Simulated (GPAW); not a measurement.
# Bands by layer and vacuum level of monolayer ZrHCl

Aim: the bands that angle-resolved photoemission would see on monolayer ZrHCl, and the vacuum level.

Program: GPAW 26.7.0. Level of theory: DFT, LDA, PAW datasets of GPAW, plane waves, scalar-relativistic. Results are calculated unless marked as measured.

### 1. The structure

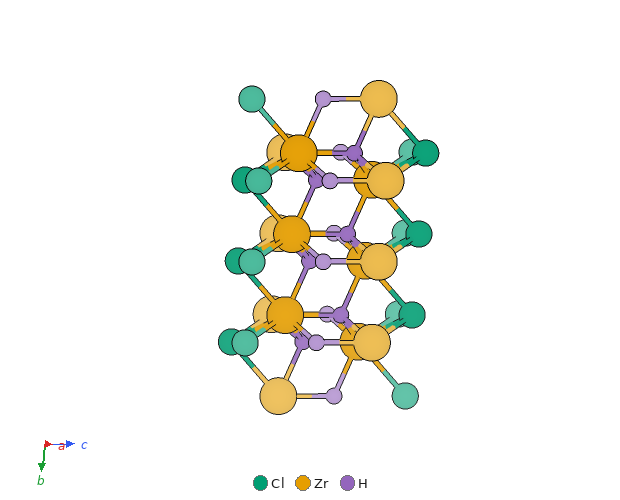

Start, viewed from the side, with the c axis across the page; chlorine teal, zirconium orange, hydrogen purple. 1×3×1 cells are drawn. Some periodic images of atoms are drawn too.

The cell holds 6 atoms: 2 Cl, 2 Zr and 2 H. Its edges and angles: a = 3.359 Å, b = 3.359 Å, c = 21.514 Å, α = 90.0°, β = 90.0°, γ = 120.0°. It derives from ZrHCl. How the cell was made: sheets cut from a layered crystal; 1 sheet. Regions: L1, 1 atom (1 Cl); L2, 1 atom (1 Zr); L3, 1 atom (1 H); mid, 1 atom (1 H); rest, 2 atoms (1 Zr and 1 Cl). Vacuum lies along c.

Structure file:

```xyz
6
Lattice="3.3592 0.0000 0.0000 -1.6796 2.9091 0.0000 0.0000 0.0000 21.5140" Properties=species:S:1:pos:R:3
Cl    1.6796    0.9697   13.8948
Zr    0.0000    1.9394   12.2012
H     1.6796    0.9697   11.3222
H     0.0000    1.9394   10.1918
Zr    1.6796    0.9697    9.3128
Cl    0.0000    1.9394    7.6192
```

### 2. Layer-resolved bands, DOS and potential

The main run: bands along the zone's path, the DOS and the planar potential.

File run.py:

```python
import json
import numpy as np
from ase import Atoms
from ase.parallel import paropen
from gpaw import GPAW, PW, FermiDirac, Mixer, MixerDif, setup_paths

atoms = Atoms(['Cl', 'Zr', 'H', 'H', 'Zr', 'Cl'],
              cell=[[3.359189, 0.0, 0.0], [-1.679594, 2.909143, 0.0], [0.0, 0.0, 21.514014]],
              scaled_positions=[[0.666667, 0.333333, 0.645851], [0.333334, 0.666666, 0.567129], [0.666667, 0.333333, 0.52627], [0.333333, 0.666667, 0.47373], [0.666666, 0.333334, 0.432871], [0.333333, 0.666667, 0.354149]],
              pbc=(True, True, True))
params = dict(mode=PW(500),
              xc='LDA',
              kpts={'size': (12, 12, 1), 'gamma': True},
              occupations=FermiDirac(0.05),
              nbands=-8,
              maxiter=200,
              txt='gs.txt',
              mixer=Mixer(0.05, 8, 80))
atoms.calc = calc = GPAW(**params)
atoms.get_potential_energy()
ef = calc.get_fermi_level()
nk, ns = len(calc.get_ibz_k_points()), calc.get_number_of_spins()
out = dict(free=atoms.get_potential_energy(force_consistent=True), ef=ef, nel=calc.get_number_of_electrons(), cell=atoms.cell[:], frac=atoms.get_scaled_positions(wrap=False),
           eig=[[calc.get_eigenvalues(k, s) for k in range(nk)] for s in range(ns)], forces=atoms.get_forces(apply_constraint=False))
out['v'] = calc.get_electrostatic_potential().mean(axis=(0, 1))
out['site_potential'] = calc.get_atomic_electrostatic_potentials()
dos = calc.dos(shift_fermi_level=False)
e = ef + np.arange(-30, 12, 0.05)
out['e'], out['dos'] = e - ef, dos.raw_dos(e, width=0.15)
kpts = [[0.333333, 0.333333, 0.0], [0.316667, 0.316667, 0.0], [0.3, 0.3, 0.0], [0.283333, 0.283333, 0.0], ..., [0.35, 0.3, 0.0]]  # list cut here
bands = calc.fixed_density(kpts=kpts, symmetry='off', txt='bands.txt', convergence={'bands': -2})
out['band_e'] = [[bands.get_eigenvalues(k, s) for k in range(len(kpts))] for s in range(ns)]
bands.write('bands.gpw', mode='all')
with paropen('out.json', 'w') as f:
    json.dump(out, f, default=lambda a: a.tolist())
```

The run is started by

```
$ OMP_NUM_THREADS=1 mpirun -n 2 gpaw python run.py > run.log
```

Numbers of over 12 decimals in the logs are rounded to 6 here.

What it wrote:

```text
__  _  _
 | _ |_)|_||  |
 |__||  | ||/\| - 26.7.0

units:  Angstrom and eV
cores:  2
OpenMP: True

Versions:

Paths:

Git-hashes:

OMP_NUM_THREADS: 1

Environment variables:
  GPAW_CPUPY:          False
  GPAW_DEBUG:          False
  GPAW_MPI_BACKEND:    cgpaw
  GPAW_MPI_OPTIONS:    None
  GPAW_NO_C_EXTENSION: False
  GPAW_NO_GPU_MPI:     False
  GPAW_TRACE:          False
  GPAW_USE_GPUS:       False

Input parameters:
  mode=PW(ecut=500.0),
  kpts=MonkhorstPack(size=(12, 12, 1), gamma=True),
  maxiter=200,
  mixer=Pulay(name='pulay', nmaxold=8, beta=0.05, weight=80, sigma=0.015, g_ss=None),
  nbands=-8,
  occupations=Occupations(name='fermi-dirac', width=0.05, fixmagmom=False),
  xc=XC(name='LDA')

Diagonalizing LCAO Hamiltonian
Converting LCAO to pw mode

           Cl

        Zr

        H  H

           Zr

        Cl

Atoms  # Å, Bohr magnetons
|   | symbol |         x |        y |         z |    initial magnetic moments |
|---|--------|-----------|----------|-----------|-----------------------------|
| 0 |     Cl |  1.679596 | 0.969713 | 13.894847 | ( 0.0000,  0.0000,  0.0000) |
| 1 |     Zr |  0.000004 | 1.939427 | 12.201221 | ( 0.0000,  0.0000,  0.0000) |
| 2 |      H |  1.679596 | 0.969713 | 11.322180 | ( 0.0000,  0.0000,  0.0000) |
| 3 |      H | -0.000001 | 1.939430 | 10.191834 | ( 0.0000,  0.0000,  0.0000) |
| 4 |     Zr |  1.679591 | 0.969716 |  9.312793 | ( 0.0000,  0.0000,  0.0000) |
| 5 |     Cl | -0.000001 | 1.939430 |  7.619167 | ( 0.0000,  0.0000,  0.0000) |

Unit cell  # Å
| periodic |         x |        y |         z |   lengths |     angles |
|----------|-----------|----------|-----------|-----------|------------|
|      yes |  3.359189 | 0.000000 |  0.000000 |  3.359189 |  90.000000 |
|      yes | -1.679594 | 2.909143 |  0.000000 |  3.359189 |  90.000000 |
|      yes |  0.000000 | 0.000000 | 21.514014 | 21.514014 | 119.999993 |

Number of symmetries: 2
Symmetry operations  # r_c * U_cc + t_c -> r_c
|   | kind |            matrix            |
|---|------|------------------------------|
| 0 |  E   |  1, 0, 0,  0, 1, 0,  0, 0, 1 |
| 1 |  i   | -1, 0, 0,  0,-1, 0,  0, 0,-1 |

BZ-sampling:
  Number of BZ points: 144
  Number of IBZ points: 74

  Monkhorst-Pack size: [12, 12, 1]
  Monkhorst-Pack shift: [0.041667, 0.041667, 0.0]

K-points  # in reciprocal-cell coordinates
|     |                                coordinates |     weight |
|-----|--------------------------------------------|------------|
|   0 | ( -0.00000000,  -0.00000000,   0.00000000) | 0.00694444 |
|   1 | ( -0.00000000,   0.08333333,   0.00000000) | 0.01388889 |
|   2 | ( -0.00000000,   0.16666667,   0.00000000) | 0.01388889 |
|   3 | ( -0.00000000,   0.25000000,   0.00000000) | 0.01388889 |
|   4 | ( -0.00000000,   0.33333333,   0.00000000) | 0.01388889 |
|   5 | ( -0.00000000,   0.41666667,   0.00000000) | 0.01388889 |
|   6 | ( -0.00000000,   0.50000000,   0.00000000) | 0.00694444 |
|   7 | (  0.08333333,  -0.41666667,   0.00000000) | 0.01388889 |
|   8 | (  0.08333333,  -0.33333333,   0.00000000) | 0.01388889 |
|   9 | (  0.08333333,  -0.25000000,   0.00000000) | 0.01388889 |
| ... |                                            |            |
|  73 | (  0.50000000,   0.50000000,   0.00000000) | 0.00694444 |

Plane wave coefficients: 5388
Cutoff: 500.0 eV

Spin-components: 1 (collinear spins)
Bands:           28
Projectors:      28
Spin-degeneracy: 2
Datatype:        complex128

  Storage: CPU
  Wave functions: 175_274_624 bytes (87_637_312 per core)
  Projectors: 181_534_432 bytes (90_767_216 per core)

Parallelization:
  kpt:    2
  domain: 1
  band:   1

Density:
  Valence electrons: 40.0
  Components: 1
  Grid points: [ 18  18 112]
  Charge: 0.0  # |e|

Potential:
  Grid points: [ 18  18 112]

species:
  Cl:
    name:    Chlorine
    Z:       17.0
    valence: 7
    core:    10
    charge:  0.0  # [|e|]
    file:    Cl.LDA.gz
    compensation charges:
      type: gauss
      rc: 0.25  # [Å]
      lmax: 2
    cutoffs:
      filter: 1.40  # [Å]
      core: 1.49  # [Å]
    projectors
    | kind |    occ | energy [eV] | rcut [Å] |
    |------|--------|-------------|----------|
    |   3s |  2.000 |     -20.688 |    0.794 |
    |   3p |  5.000 |      -8.701 |    0.794 |
    |    s |        |       6.523 |    0.794 |
    |    p |        |      18.511 |    0.794 |
    |    d |        |       0.000 |    0.794 |

    Using partial waves for Cl as LCAO basis

  Zr:
    name:    Zirconium
    Z:       40.0
    valence: 12
    core:    28
    charge:  0.0  # [|e|]
    file:    Zr.LDA.gz
    compensation charges:
      type: gauss
      rc: 0.40  # [Å]
      lmax: 2
    cutoffs:
      filter: 2.39  # [Å]
      core: 1.59  # [Å]
    projectors
    | kind |    occ | energy [eV] | rcut [Å] |
    |------|--------|-------------|----------|
    |   4s |  2.000 |     -54.491 |    1.323 |
    |   5s |  2.000 |      -4.587 |    1.323 |
    |   4p |  6.000 |     -32.510 |    1.334 |
    |   5p |  0.000 |      -1.548 |    1.334 |
    |   4d |  2.000 |      -3.736 |    1.244 |
    |    d |        |      23.475 |    1.244 |

    Using partial waves for Zr as LCAO basis

  H:
    name:    Hydrogen
    Z:       1.0
    valence: 1
    core:    0
    charge:  0.0  # [|e|]
    file:    H.LDA.gz
    compensation charges:
      type: gauss
      rc: 0.15  # [Å]
      lmax: 2
    cutoffs:
      filter: 0.85  # [Å]
      core: 0.53  # [Å]
    projectors
    | kind |    occ | energy [eV] | rcut [Å] |
    |------|--------|-------------|----------|
    |   1s |  1.000 |      -6.353 |    0.476 |
    |    s |        |      20.858 |    0.476 |
    |    p |        |       0.000 |    0.476 |

    Using partial waves for H as LCAO basis

Reference energy: -220635.642574  # eV

eigensolver:
  PPCG
  Converge bands: occupied
  niter=2

density mixing:
  Pulay-Mixer
  Linear mixing parameters: 0.05
  Old densities: 8
  Fourier metric: weight=80, sigma=0.015

occupation numbers:
  Fermi-Dirac:
    width: 0.0500  # eV

poisson solver:
  ecut: 4000.0  # eV

xc functional:
  name: None

Initialization done in: 3.436 s

convergence criteria:
- Maximum [total energy] change in last 3 cyles: 0.0005 eV / valence electron
- Maximum integral of absolute [dens]ity change: 0.0001 electrons / valence electron
- Maximum integral of absolute [eigenst]ate change: 4e-08 eV^2 / valence electron
maximum number of iterations: 200

SCF iterations
|iter     |     time |      energy | eigst |  dens |
|---------|----------|-------------|-------|-------|
|iter:   1|       0s |  -36.416954 | +0.29 |       |
|iter:   2|       9s |  -35.920490 | -1.19 | -1.18 |
|iter:   3|      19s |  -35.036063 | -1.11 | -1.23 |
|iter:   4|      29s |  -34.879952 | -1.95 | -1.40 |
|iter:   5|      39s |  -34.753484 | -1.65 | -1.52 |
|iter:   6|      49s |  -34.745931 | -2.84 | -1.85 |
|iter:   7|      59s |  -34.745952c| -3.11 | -2.08 |
|iter:   8|      69s |  -34.745454c| -3.46 | -2.45 |
|iter:   9|      79s |  -34.745566c| -4.60 | -2.79 |
|iter:  10|      89s |  -34.745414c| -4.78 | -3.11 |
|iter:  11|      99s |  -34.745410c| -5.80 | -3.65 |
|iter:  12|     109s |  -34.745405c| -6.68 | -3.70 |
|iter:  13|     119s |  -34.745406c| -6.55 | -3.96 |
|iter:  14|     129s |  -34.745406c| -7.70c| -4.44c|

Converged in 14 steps
SCF loop duration: 139.413 s (9.958 s/step)
Energy contributions relative to reference atoms: (reference = -220635.642574)

Energy contributions:
  Kinetic:          19.307918
  Coulomb:         -21.925358
  Zero:              0.669064
  External:          0.000000
  Xc:              -32.789433
  Entropy:          -0.015196
  Spinorbit:         0.000000
  ----------------------------
  Free energy:     -34.753004
  Extrapolated:    -34.745406

dipole moment: (0.000002, 0.000004, 0.000030)  # |e|*Ang

Fermi level: 1.109
Eigenvalues  # (at kpt = [-0.000, -0.000, 0.000])
| band index |      eig [eV] | occ [0-2] |
|------------|---------------|-----------|
|          0 |       -48.343 |     2.000 |
|        ... |               |           |
|         11 |        -6.263 |     2.000 |
|         12 |        -4.388 |     2.000 |
|         13 |        -3.514 |     2.000 |
|         14 |        -3.514 |     2.000 |
|         15 |        -3.488 |     2.000 |
|         16 |        -3.488 |     2.000 |
|         17 |        -2.929 |     2.000 |
|         18 |         0.215 |     2.000 |
|         19 |         1.217 |     0.210 |
|         20 |         1.217 |     0.210 |
|         21 |         1.605 |     0.000 |
|         22 |         1.605 |     0.000 |
|         23 |         3.257 |     0.000 |
|         24 |         3.257 |     0.000 |
|         25 |         3.407 |     0.000 |
|         26 |         3.407 |     0.000 |
|         27 |         3.856 |     0.000 |

No gap
No difference between direct/indirect transitions

Forces  # eV/Ang
|        x |        y |        z |
|----------|----------|----------|
|  0.00001 | -0.00000 | -0.00980 |  # Cl   0
| -0.00001 |  0.00001 | -0.00796 |  # Zr   1
| -0.00000 |  0.00000 | -0.01878 |  # H    2
|  0.00000 | -0.00000 |  0.01878 |  # H    3
|  0.00001 | -0.00001 |  0.00796 |  # Zr   4
| -0.00001 |  0.00000 |  0.00980 |  # Cl   5

Force computation time: 0.726  # s

timing:  # [seconds]
  Total:  251.943  # ━━━━━━━━━━━━━━━━━━━━━━━━━━━━━━━━━━━━━━━━━━━━━━━━━━━━━━━━
  Init:     3.035  # ╸
  SCF:    139.413  # ━━━━━━━━━━━━━━━━━━━━━━━━━━━━━━━
  Forces:   0.726  #

Max RSS: 491.961  # MiB
```

It took 4.2 min on 2 MPI ranks of Arm Neoverse V1, shared host; 8.5 min of CPU time.

Numbers from this step:

| Quantity | Value |
| --- | --- |
| free energy | -34.75 eV |
| Fermi energy | 1.109 eV |
| work function, upper face | 4.033 eV |
| work function, lower face | 4.033 eV |
| DOS at the Fermi level | 1.833 states/eV/cell |

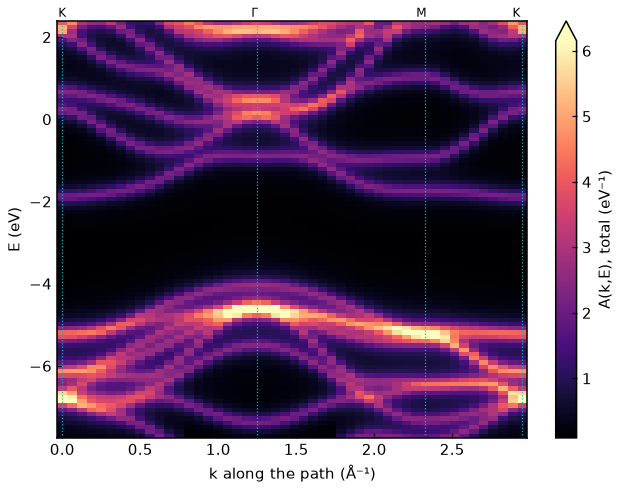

A(k,E), total over k along the path and E. Zero: Fermi level.

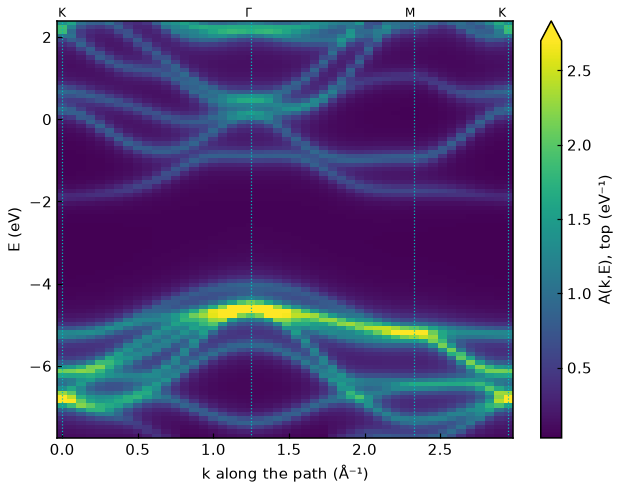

A(k,E), top over k along the path and E. Zero: Fermi level.

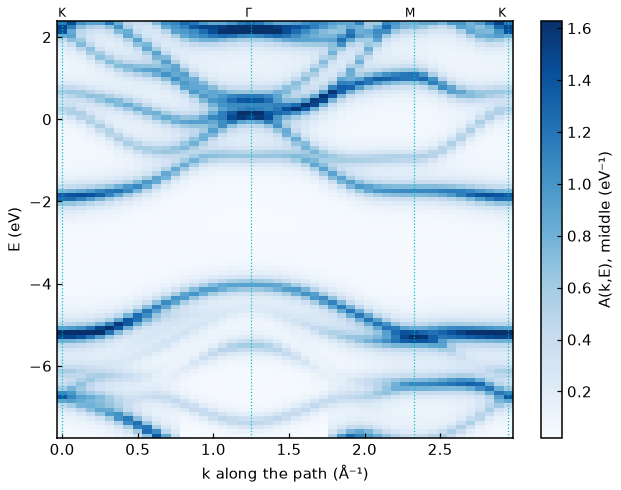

A(k,E), middle over k along the path and E. Zero: Fermi level.

Peaks of A(k,E) at the labelled points: for each region the eleven nearest the zero at most, each over 6 % of that point's highest, and the highest may be left out; weight and spread sum the levels within three half widths or 0.3 eV, so near peaks share levels. Peaks of the spectral function, the first 40 of 65 rows:

| point | weight on | E (eV) | A (1/eV) | weight near the peak | rms spread of levels (eV) |
| --- | --- | --- | --- | --- | --- |
| K | total | -6.78 | 8.111 | 4 | 0.044 |
| K | total | -6.14 | 4.817 | 2 | 0 |
| K | total | -5.24 | 4.434 | 2 | 0 |
| K | total | -1.88 | 2.171 | 1 | 0 |
| K | total | 0.22 | 2.4 | 1 | 0 |
| K | total | 0.66 | 2.422 | 2 | 0.225 |
| K | total | 2.18 | 5.498 | 3 | 0.073 |
| K | top | -6.78 | 3.4 | 1.675 | 0.044 |
| K | top | -6.14 | 2.125 | 0.897 | 0 |
| K | top | -5.24 | 1.347 | 0.596 | 0 |
| K | top | -1.88 | 0.363 | 0.162 | 0 |
| K | top | 0.22 | 0.947 | 0.398 | 0 |
| K | top | 0.66 | 0.922 | 0.779 | 0.225 |
| K | top | 2.18 | 1.977 | 1.071 | 0.072 |
| K | middle | -6.74 | 1.401 | 0.65 | 0.022 |
| K | middle | -6.14 | 0.566 | 0.206 | 0 |
| K | middle | -5.24 | 1.74 | 0.809 | 0 |
| K | middle | -1.88 | 1.446 | 0.676 | 0 |
| K | middle | 0.22 | 0.506 | 0.204 | 0 |
| K | middle | 0.66 | 0.578 | 0.442 | 0.225 |
| K | middle | 2.18 | 1.545 | 0.858 | 0.075 |
| Γ | total | -7.38 | 2.165 | 1 | 0 |
| Γ | total | -5.5 | 2.402 | 1 | 0 |
| Γ | total | -4.6 | 8.602 | 4 | 0.013 |
| Γ | total | -4.04 | 2.717 | 1 | 0 |
| Γ | total | -0.9 | 2.297 | 1 | 0 |
| Γ | total | 0.12 | 4.89 | 4 | 0.194 |
| Γ | total | 0.48 | 4.878 | 4 | 0.194 |
| Γ | total | 2.18 | 5.44 | 3 | 0.071 |
| Γ | top | -7.38 | 0.852 | 0.393 | 0 |
| Γ | top | -5.5 | 0.905 | 0.365 | 0 |
| Γ | top | -4.62 | 4.184 | 1.963 | 0.013 |
| Γ | top | -4.06 | 0.909 | 0.291 | 0 |
| Γ | top | -0.9 | 0.824 | 0.36 | 0 |
| Γ | top | 0.12 | 1.551 | 1.338 | 0.193 |
| Γ | top | 0.48 | 1.721 | 1.338 | 0.193 |
| Γ | top | 2.16 | 1.79 | 0.982 | 0.07 |
| Γ | middle | -7.38 | 0.461 | 0.214 | 0 |
| Γ | middle | -5.5 | 0.592 | 0.27 | 0 |
| Γ | middle | -4.6 | 0.236 | 0.074 | 0.013 |

The planar mean, electrostatic potential oscillates, so the rows of the table below give means over windows of 2 Å about each position, cut where the curve ends. Its maxima inside the range that stand out by 2 % of the span (Å: eV): 8.4: -5.04, 10.8: 0.261, 13.2: -5.04. Its minima: 7.6: -17.8, 9.3: -20.8, 12.2: -20.8, 13.9: -17.8.

From the Fermi level. Table of planar mean, electrostatic potential by z; means over each step:

| z (Å) | planar mean, electrostatic potential (eV) |
| --- | --- |
| 0 | 4.03 |
| 2 | 4.03 |
| 4 | 4.03 |
| 6 | 3.18 |
| 8 | -10.0 |
| 10 | -9.20 |
| 12 | -11.7 |
| 14 | -7.21 |
| 16 | 3.87 |
| 18 | 4.03 |
| 20 | 4.03 |

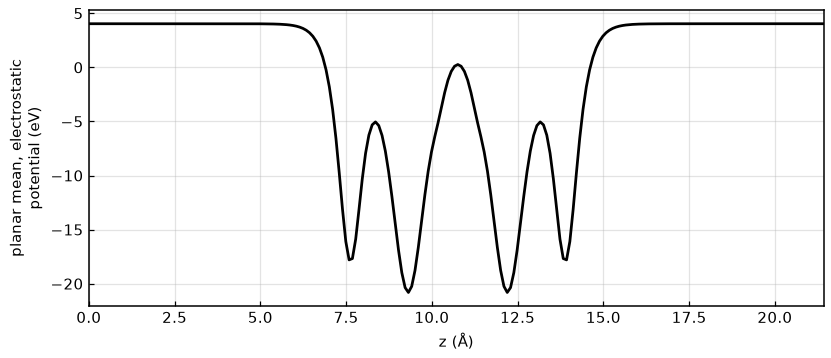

Planar mean, electrostatic potential, plotted against z.

The DOS has structure finer than the step of the table below, so its rows give means over 1 eV, whole bins alone (the curve runs from -19.1 to 1.95 eV). Peaks (eV: height): -17.1: 8.39, -6.8: 5.73, -6.3: 5.95, -5.2: 9.56, -1.8: 4.06, -0.8: 4.05, 0.6: 3.56.

The DOS by E, zero at the Fermi level; means over each step:

| E (eV) | DOS (states/eV/cell) |
| --- | --- |
| -18 | 0.623 |
| -17 | 3.38 |
| -16 | 0 |
| -15 | 0 |
| -14 | 0 |
| -13 | 0 |
| -12 | 0 |
| -11 | 0 |
| -10 | 0 |
| -9 | 0.0667 |
| -8 | 1.32 |
| -7 | 3.97 |
| -6 | 4.02 |
| -5 | 6.08 |
| -4 | 0.547 |
| -3 | 0 |
| -2 | 1.33 |
| -1 | 2.08 |
| 0 | 1.71 |
| 1 | 2.41 |

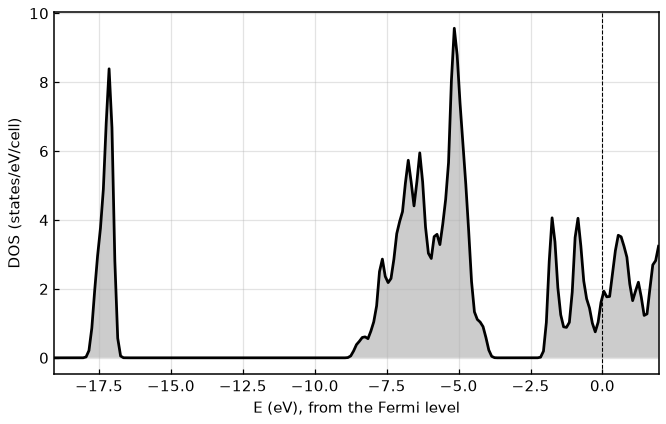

DOS, plotted against E.

Electrostatic potential energy averaged over the atom's compensation charge by atom:

| atom | electrostatic potential energy averaged over the atom's compensation charge (eV) |
| --- | --- |
| Cl1 | -191 |
| Zr2 | -98 |
| H3 | -44 |
| H4 | -44 |
| Zr5 | -98 |
| Cl6 | -191 |

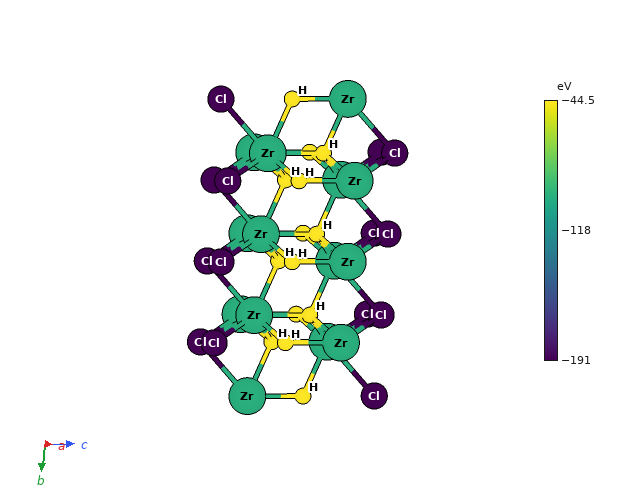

Atoms coloured by electrostatic potential energy averaged over the atom's compensation charge. 1×3×1 cells are drawn. Some periodic images of atoms are drawn too.

States with weight above 0.08 nearest the zero at K of the zone, within the window kept, -8.0 to 2.4 eV (levels that the program groups as degenerate share a row):

| E (eV) | weight, total | weight, top | weight, middle |
| --- | --- | --- | --- |
| -6.84 | 1.00 | 0.49 | 0.03 |
| -6.79 | 1.00 | 0.49 | 0.01 |
| -6.74 | 2.00 | 0.70 | 0.61 |
| -6.14 | 2.00 | 0.90 | 0.21 |
| -5.23 | 2.00 | 0.60 | 0.81 |
| -1.89 | 1.00 | 0.16 | 0.68 |
| 0.22 | 1.00 | 0.40 | 0.20 |
| 0.67 | 1.00 | 0.38 | 0.24 |
| 2.16 | 2.00 | 0.73 | 0.54 |
| 2.31 | 1.00 | 0.34 | 0.32 |

States with weight above 0.08 nearest the zero at Γ of the zone, within the window kept, -8.0 to 2.4 eV (levels that the program groups as degenerate share a row):

| E (eV) | weight, total | weight, top | weight, middle |
| --- | --- | --- | --- |
| -7.37 | 1.00 | 0.39 | 0.21 |
| -5.50 | 1.00 | 0.36 | 0.27 |
| -4.62 | 2.00 | 0.98 | 0.04 |
| -4.60 | 2.00 | 0.98 | 0.03 |
| -4.04 | 1.00 | 0.29 | 0.42 |
| -0.89 | 1.00 | 0.36 | 0.28 |
| 0.11 | 2.00 | 0.62 | 0.76 |
| 0.49 | 2.00 | 0.72 | 0.56 |
| 2.15 | 2.00 | 0.66 | 0.67 |
| 2.30 | 1.00 | 0.32 | 0.36 |

States with weight above 0.08 nearest the zero at M of the zone, within the window kept, -8.0 to 2.4 eV (levels that the program groups as degenerate share a row):

| E (eV) | weight, total | weight, top | weight, middle |
| --- | --- | --- | --- |
| -6.48 | 1.00 | 0.39 | 0.22 |
| -6.44 | 1.00 | 0.36 | 0.28 |
| -5.36 | 1.00 | 0.23 | 0.54 |
| -5.21 | 1.00 | 0.32 | 0.37 |
| -5.20 | 1.00 | 0.49 | 0.03 |
| -5.16 | 1.00 | 0.49 | 0.02 |
| -1.74 | 1.00 | 0.26 | 0.49 |
| -0.94 | 1.00 | 0.38 | 0.24 |
| 1.03 | 1.00 | 0.19 | 0.61 |
| 2.29 | 1.00 | 0.37 | 0.27 |

The largest force component on a free atom is 0.019 eV/Å, so the atoms are at rest for these settings too.

(Continued in part 2 of 2.)

[Logs are printed without paths, hosts, clocks, repeated set-up lines and the standing remarks that a program may print on its own settings, such as how far it seeks lower states.]

[Hosts, paths, dates, database ids (printed as entryN), source tags and the programs' standing remarks are cut or masked in the printed files.]

[Maps of the electrostatic potential energy from the unnamed code leave out the sawtooth potential of an applied field or a dipole correction, so their vacuum need not be flat; work functions include it.]
